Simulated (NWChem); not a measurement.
# B3LYP/def2-SVP (core potential) run of CsF (SMILES [F][Cs])

Wanted: a geometry optimisation of CsF. 

The calculation is run with NWChem 7.3.0.

6 further runs of the same task are left out: 6 set aside as unsound or not needed.

**The experiment to reproduce.**

Huber and Herzberg, Constants of Diatomic Molecules quotes, for the gas: bond length 2.34535 Å.

The runs below are set against these values where they give the same quantity.

## 1. Starting point

CsF: 2 atoms, total charge 0, spin state singlet. As SMILES, `[F][Cs]`. The bond length is the measured one. The run starts from this shape.

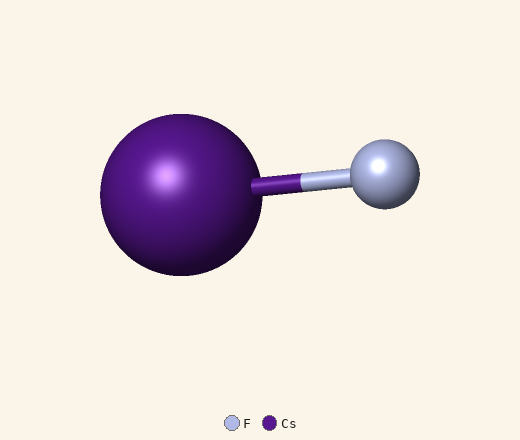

The structure, seen from a chosen angle (fluorine light blue, caesium purple).

## 2. A geometry optimisation at B3LYP/def2-SVP (core potential)

geom.nw reads:

```
echo
start geom
memory 2200 mb
charge 0
geometry units angstroms
F        0.000000       0.000000       0.000000
Cs       0.000000       0.000000       2.345351
end
basis spherical bse
* library def2-SVP
end
ecp bse
Cs library def2-SVP
end
dft
xc b3lyp
grid fine
convergence energy 1e-06
iterations 100
mulliken
noprint "final vectors analysis"
end
driver
tight
maxiter 40
end
task dft optimize
```

Launch:

```bash
$ nwchem geom.nw > geom.out
```

The program printed:

```text
============================== echo of input deck ==============================
echo
start geom
memory 2200 mb
charge 0
geometry units angstroms
F        0.000000       0.000000       0.000000
Cs       0.000000       0.000000       2.345351
end
basis spherical bse
* library def2-SVP
end
ecp bse
Cs library def2-SVP
end
dft
xc b3lyp
grid fine
convergence energy 1e-06
iterations 100
mulliken
noprint "final vectors analysis"
end
driver
tight
maxiter 40
end
task dft optimize
================================================================================

             Northwest Computational Chemistry Package (NWChem) 7.3.0
             --------------------------------------------------------

           Job information
           ---------------

    nwchem branch   = 7.3.0
    use scalapack   = T
    input           = geom.nw
    prefix          = geom.
    data base       = ./geom.db
    status          = startup
    nproc           =        1

           Memory information
           ------------------

    heap     =     72089596 doubles =      550.0 Mbytes
    stack    =     72089601 doubles =      550.0 Mbytes
    global   =    144179200 doubles =     1100.0 Mbytes (distinct from heap & stack)
    total    =    288358397 doubles =     2200.0 Mbytes
    verify   = yes
    hardfail = no

           Directory information
           ---------------------

  0 permanent = .
  0 scratch   = .

                                NWChem Input Module
                                -------------------

 Scaling coordinates for geometry "geometry" by  1.889725989
 (inverse scale =  0.529177249)

 ORDER OF PRIMARY AXIS IS BEING SET TO 4
 C4V symmetry detected

          ------
          auto-z
          ------
  no constraints, skipping    0.0000000000000000
  no constraints, skipping    0.0000000000000000

                             Geometry "geometry" -> ""
                             -------------------------

 Output coordinates in angstroms (scale by  1.889725989 to convert to a.u.)

  No.       Tag          Charge          X              Y              Z
 ---- ---------------- ---------- -------------- -------------- --------------
    1 F                    9.0000     0.00000000     0.00000000    -2.01553602
    2 Cs                  55.0000     0.00000000     0.00000000     0.32981498

      Atomic Mass
      -----------

      F                 18.998400
      Cs               132.905100

 Effective nuclear repulsion energy (a.u.)     111.6859430656

            Nuclear Dipole moment (a.u.)
            ----------------------------
        X                 Y               Z
 ---------------- ---------------- ----------------
     0.0000000000     0.0000000000     0.0000000000

      Symmetry information
      --------------------

 Group name             C4v
 Group number             18
 Group order               8
 No. of unique centers     2

      Symmetry unique atoms

     1    2

                                Z-matrix (autoz)
                                --------

 Units are Angstrom for bonds and degrees for angles

      Type          Name      I     J     K     L     M      Value
      ----------- --------  ----- ----- ----- ----- ----- ----------
    1 Stretch                  1     2                       2.34535

            XYZ format geometry
            -------------------
     2
 geometry
 F                     0.00000000     0.00000000    -2.01553602
 Cs                    0.00000000     0.00000000     0.32981498

 ==============================================================================
                                internuclear distances
 ------------------------------------------------------------------------------
       center one      |      center two      | atomic units |  angstroms
 ------------------------------------------------------------------------------
    2 Cs               |   1 F                |     4.43207  |     2.34535
 ------------------------------------------------------------------------------
                         number of included internuclear distances:          1
 ==============================================================================

 Summary of "ao basis" -> "" (spherical)
 ------------------------------------------------------------------------------
       Tag                 Description            Shells   Functions and Types
 ---------------- ------------------------------  ------  ---------------------
 *                          def2-SVP                  on all atoms

                 ECP       "ecp basis" -> "" (cartesian)
                -----
  [basis functions not shown]

                           NWChem Geometry Optimization
                           ----------------------------

  no constraints, skipping    0.0000000000000000
 maximum gradient threshold         (gmax) =   0.000015
 rms gradient threshold             (grms) =   0.000010
 maximum cartesian step threshold   (xmax) =   0.000060
 rms cartesian step threshold       (xrms) =   0.000040
 fixed trust radius                (trust) =   0.300000
 maximum step size to saddle      (sadstp) =   0.100000
 energy precision                  (eprec) =   5.0D-06
 maximum number of steps          (nptopt) =   40
 initial hessian option           (inhess) =    0
 line search option               (linopt) =    1
 hessian update option            (modupd) =    1
 saddle point option              (modsad) =    0
 initial eigen-mode to follow     (moddir) =    0
 initial variable to follow       (vardir) =    0
 follow first negative mode     (firstneg) =    T
 apply conjugacy                    (opcg) =    F
 source of zmatrix                         =   autoz

[... 34 lines left out ...]
            Nuclear Dipole moment (a.u.)
[... 65 lines left out ...]
          Convergence on gradient requested:  5.00D-04
[... 25 lines left out ...]
          Convergence aids based upon iterative change in
[... 28 lines left out ...]
 1-e energy   =    -208.081957
[... 72 lines left out ...]
         Total DFT energy =     -119.961908573404
[... 2 lines left out ...]
    Exchange-Corr. energy =      -13.775250227323
[... 71 lines left out ...]
          Convergence on density requested:  1.00D-05
[... 24 lines left out ...]
          Convergence Information
[... 45 lines left out ...]
@ ---- ---------------- -------- -------- -------- -------- -------- --------
[... 51 lines left out ...]
          Convergence on density requested:  1.00D-05
[... 24 lines left out ...]
          Convergence Information
[... 57 lines left out ...]
   convergence    iter        energy       DeltaE   RMS-Dens  Diis-err    time
[... 8 lines left out ...]
           Coulomb energy =       86.838723586717
[... 58 lines left out ...]
     step= 1.00 grad=-1.1D-04 hess= 5.5D-06 energy=   -119.962018 mode=restrict
[... 80 lines left out ...]
          Convergence on energy requested:  1.00D-06
[... 23 lines left out ...]
          Spatial weights used:  Erf1
[... 4 lines left out ...]
          total energy or number of iterations.
[... 63 lines left out ...]
      One electron energy =     -211.024620865747
[... 2 lines left out ...]
 Nuclear repulsion energy =       18.110493540535
[... 71 lines left out ...]
          Convergence on gradient requested:  5.00D-04
[... 25 lines left out ...]
          Convergence aids based upon iterative change in
[... 94 lines left out ...]
          Convergence on energy requested:  1.00D-06
[... 23 lines left out ...]
          Spatial weights used:  Erf1
[... 4 lines left out ...]
          total energy or number of iterations.
[... 63 lines left out ...]
      One electron energy =     -210.507060971237
[... 2 lines left out ...]
 Nuclear repulsion energy =       17.840519755951
[... 84 lines left out ...]
            Nuclear Dipole moment (a.u.)
[... 54 lines left out ...]
          Convergence on energy requested:  1.00D-06
[... 23 lines left out ...]
          Spatial weights used:  Erf1
[... 4 lines left out ...]
          total energy or number of iterations.
[... 94 lines left out ...]
          Convergence on density requested:  1.00D-05
[... 24 lines left out ...]
          Convergence Information
[... 57 lines left out ...]
   convergence    iter        energy       DeltaE   RMS-Dens  Diis-err    time
[... 8 lines left out ...]
           Coulomb energy =       86.443251601433
[... 58 lines left out ...]
     step= 1.00 grad=-5.7D-06 hess= 2.6D-06 energy=   -119.962545 mode=accept
[... 64 lines left out ...]
  The DFT is already converged
[... 18 lines left out ...]
          Convergence on density requested:  1.00D-05
[... 24 lines left out ...]
          Convergence Information
[... 46 lines left out ...]
@    3    -119.96254451 -3.1D-06  0.00006  0.00006  0.00225  0.00390      6.8
[... 51 lines left out ...]
          Convergence on gradient requested:  5.00D-04
[... 25 lines left out ...]
          Convergence aids based upon iterative change in
[... 60 lines left out ...]
         Total DFT energy =     -119.962544524834
[... 2 lines left out ...]
    Exchange-Corr. energy =      -13.768235024147
[... 58 lines left out ...]
 new step= 1.00                   predicted energy=   -119.962545
[... 65 lines left out ...]
         Total DFT energy =   -119.962544524834
[... 17 lines left out ...]
          Convergence on gradient requested:  5.00D-04
[... 25 lines left out ...]
          Convergence aids based upon iterative change in
[... 95 lines left out ...]
          Convergence on energy requested:  1.00D-06
[... 23 lines left out ...]
          Spatial weights used:  Erf1
[... 4 lines left out ...]
          total energy or number of iterations.
[... 60 lines left out ...]
      One electron energy =     -210.442174939714
[... 2 lines left out ...]
 Nuclear repulsion energy =       17.807295407543
[... 84 lines left out ...]
            Nuclear Dipole moment (a.u.)
[... 36 lines left out ...]
  The DFT is already converged

         Total DFT energy =   -119.962544520989

            General Information
            -------------------
          SCF calculation type: DFT
          Wavefunction type:  closed shell.
          No. of atoms     :     2
          No. of electrons :    18
           Alpha electrons :     9
            Beta electrons :     9
          Charge           :     0
          Spin multiplicity:     1
          Use of symmetry is: on ; symmetry adaption is: on
          Maximum number of iterations: 100
          AO basis - number of functions:    38
                     number of shells:    16
          Convergence on energy requested:  1.00D-06
          Convergence on density requested:  1.00D-05
          Convergence on gradient requested:  5.00D-04

              XC Information
              --------------
                         B3LYP Method XC Potential
                     Hartree-Fock (Exact) Exchange  0.200
                        Slater Exchange Functional  0.800 local
                    Becke 1988 Exchange Functional  0.720 non-local
              Lee-Yang-Parr Correlation Functional  0.810
                  VWN I RPA Correlation Functional  0.190 local

             Grid Information
             ----------------
          Grid used for XC integration:  fine
          Radial quadrature: Mura-Knowles
          Angular quadrature: Lebedev.
          Tag              B.-S. Rad. Rad. Pts. Rad. Cut. Ang. Pts.
          ---              ---------- --------- --------- ---------
          F                   0.50       70           9.0       590
          Cs                  2.60      141          15.0       974
          Grid pruning is: on
          Number of quadrature shells:   211
          Spatial weights used:  Erf1

          Convergence Information
          -----------------------
          Convergence aids based upon iterative change in
          total energy or number of iterations.
          Levelshifting, if invoked, occurs when the
          HOMO/LUMO gap drops below (HL_TOL):  1.00D-02
          DIIS, if invoked, will attempt to extrapolate
          using up to (NFOCK): 10 stored Fock matrices.

                    Damping( 0%)  Levelshifting(0.5)       DIIS
                  --------------- ------------------- ---------------
          dE  on:    start            ASAP                start
          dE off:    2 iters        100 iters           100 iters

      Screening Tolerance Information
      -------------------------------
          Density screening/tol_rho:  1.00D-10
          AO Gaussian exp screening on grid/accAOfunc:  14
          CD Gaussian exp screening on grid/accCDfunc:  20
          XC Gaussian exp screening on grid/accXCfunc:  20
          Schwarz screening/accCoul:  1.00D-08

                            NWChem DFT Gradient Module
                            --------------------------

  charge          =   0.00
  wavefunction    = closed shell

  Using symmetry

                         DFT ENERGY GRADIENTS

    atom               coordinates                        gradient
                 x          y          z           x          y          z
   1 F       0.000000   0.000000  -3.867124    0.000000   0.000000  -0.000001
   2 Cs      0.000000   0.000000   0.681573    0.000000   0.000000   0.000001

                 ----------------------------------------
                 |  Time  |  1-e(secs)   |  2-e(secs)   |
                 ----------------------------------------
                 |  CPU   |       0.01   |       0.30   |
                 ----------------------------------------
                 |  WALL  |       0.01   |       0.30   |
                 ----------------------------------------
  no constraints, skipping    0.0000000000000000

  ---- ---------------- -------- -------- -------- -------- -------- --------
@    5    -119.96254452  3.8D-09  0.00000  0.00000  0.00000  0.00001      8.1
                                     ok       ok       ok       ok

                                Z-matrix (autoz)
                                --------

 Units are Angstrom for bonds and degrees for angles

      Type          Name      I     J     K     L     M      Value     Gradient
      ----------- --------  ----- ----- ----- ----- ----- ---------- ----------
    1 Stretch                  1     2                       2.40707    0.00000

      ----------------------
      Optimization converged
      ----------------------

  ---- ---------------- -------- -------- -------- -------- -------- --------
@    5    -119.96254452  3.8D-09  0.00000  0.00000  0.00000  0.00001      8.1
                                     ok       ok       ok       ok

                                Z-matrix (autoz)
                                --------

 Units are Angstrom for bonds and degrees for angles

      Type          Name      I     J     K     L     M      Value     Gradient
      ----------- --------  ----- ----- ----- ----- ----- ---------- ----------
    1 Stretch                  1     2                       2.40707    0.00000

                         Geometry "geometry" -> "geometry"
                         ---------------------------------

 Output coordinates in angstroms (scale by  1.889725989 to convert to a.u.)

  No.       Tag          Charge          X              Y              Z
 ---- ---------------- ---------- -------------- -------------- --------------
    1 F                    9.0000     0.00000000     0.00000000    -2.04639413
    2 Cs                  55.0000     0.00000000     0.00000000     0.36067310

      Atomic Mass
      -----------

      F                 18.998400
      Cs               132.905100

 Effective nuclear repulsion energy (a.u.)     108.8223608239

            Nuclear Dipole moment (a.u.)
            ----------------------------
        X                 Y               Z
 ---------------- ---------------- ----------------
     0.0000000000     0.0000000000     2.6824154162

      Symmetry information
      --------------------

 Group name             C4v
 Group number             18
 Group order               8
 No. of unique centers     2

      Symmetry unique atoms

     1    2

                Final and change from initial internal coordinates
                --------------------------------------------------

                                Z-matrix (autoz)
                                --------

 Units are Angstrom for bonds and degrees for angles

      Type          Name      I     J     K     L     M      Value       Change
      ----------- --------  ----- ----- ----- ----- ----- ---------- ----------
    1 Stretch                  1     2                       2.40707    0.06172

 ==============================================================================
                                internuclear distances
 ------------------------------------------------------------------------------
       center one      |      center two      | atomic units |  angstroms
 ------------------------------------------------------------------------------
    2 Cs               |   1 F                |     4.54870  |     2.40707
 ------------------------------------------------------------------------------
                         number of included internuclear distances:          1
 ==============================================================================

 Task  times  cpu:        8.1s     wall:        8.1s
 Total times  cpu:        8.1s     wall:        8.1s
```

Run time: 8.7 s. Hardware: 1 thread of Intel Xeon Platinum 8259CL at 2.50GHz (Skylake/Cascade Lake), shared host; peak memory 0.11 GiB.

Steps, from the record of the run:

| step | energy from the first frame kept (eV) |
| --- | --- |
| 0 | 0.0000 |
| 1 | -0.0101 |
| 2 | -0.0172 |
| 3 | -0.0173 |
| 4 | -0.0173 |
| 5 | -0.0173 |

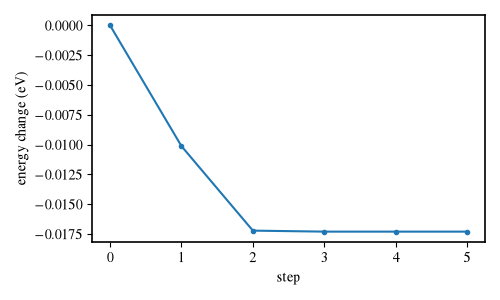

Energy along the run.

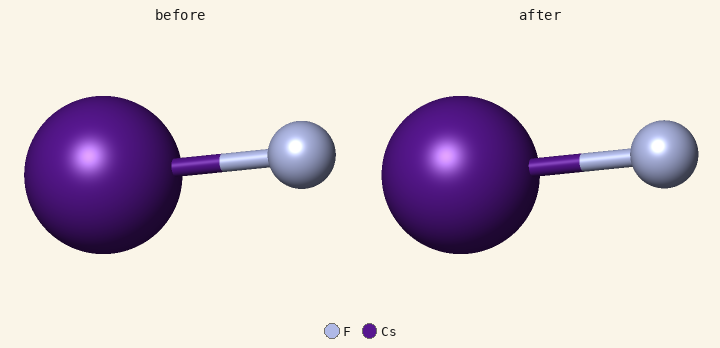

Before and after, at one scale.

After the run. Bond lengths: F1–Cs2 2.407 Å.

## 3. What came out

At B3LYP/def2-SVP (core potential):

```
               quantity          value
total energy at the end  -119.96254 Eh
          dipole moment         7.66 D
            bond length        2.407 Å
```

In words: At the final geometry: Bond lengths: F1–Cs2 2.407 Å. The optimisation took 6 steps and changed the energy by -0.017 eV. The measured bond length is 2.345 Å (Huber and Herzberg, Constants of Diatomic Molecules); the computed value is 0.062 Å (2.6 %) too high.
